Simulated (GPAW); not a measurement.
# The Ti L₃ absorption edge of TiSe, by direction of the field

TiSe in the hexagonal space group P6₃/mmc; a = 3.559 Å and c = 6.220 Å. The absorbing Ti atom has six Se at 2.58 Å as nearest neighbours. GPAW gave the spectrum, with LDA and dipole transitions into the empty bands. One of the 12 atoms of the repeated cell carries a core hole, and the excited electron sits in the lowest empty state. Each line is drawn as a Gaussian of 0.9 eV full width that widens to 3.5 eV at 25 eV.

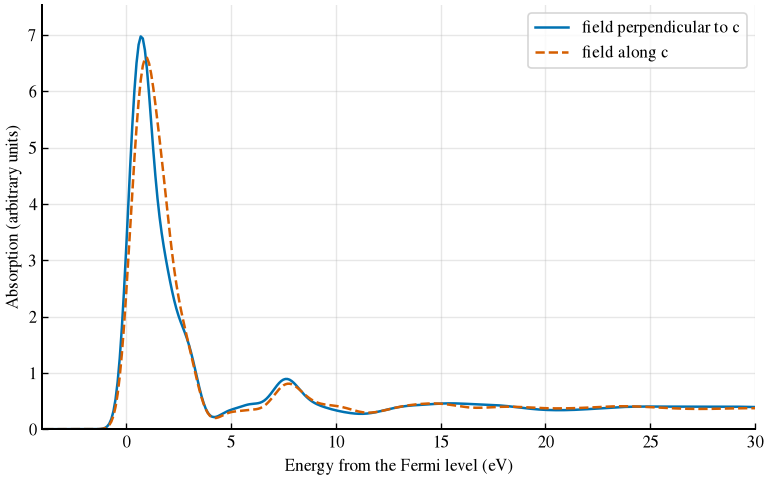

The highest maximum belongs to the field perpendicular to c, at 0.7 eV; the curve for the field along c peaks at 1.0 eV with 95 % of that height. The curves are means over the equivalent atoms of the cell. The L₂ edge, which follows at higher energy, isn't included. The coupling between the 2p hole and the 3d electrons, which reshapes the L edges of such metals, is left out. The holes repeat every 6.2 Å, close enough that they may still act on each other.

Values given without a source come from calculations.

What the underlying runs cost (GPAW, LDA, TiSe, cutoff 430 eV), all on 4 MPI ranks of Intel Xeon Platinum 8488C (Sapphire Rapids), shared host:

| run | atoms | k-mesh | spectrum's k-mesh | empty bands | core hole | wall time |
| --- | --- | --- | --- | --- | --- | --- |
| SCF | 4 | 8×8×4 | – | – | – | 11 s |
| core-level spectrum | 12 | 4×4×4 | 5×5×5 | 155 | XCH | 2.7 min |
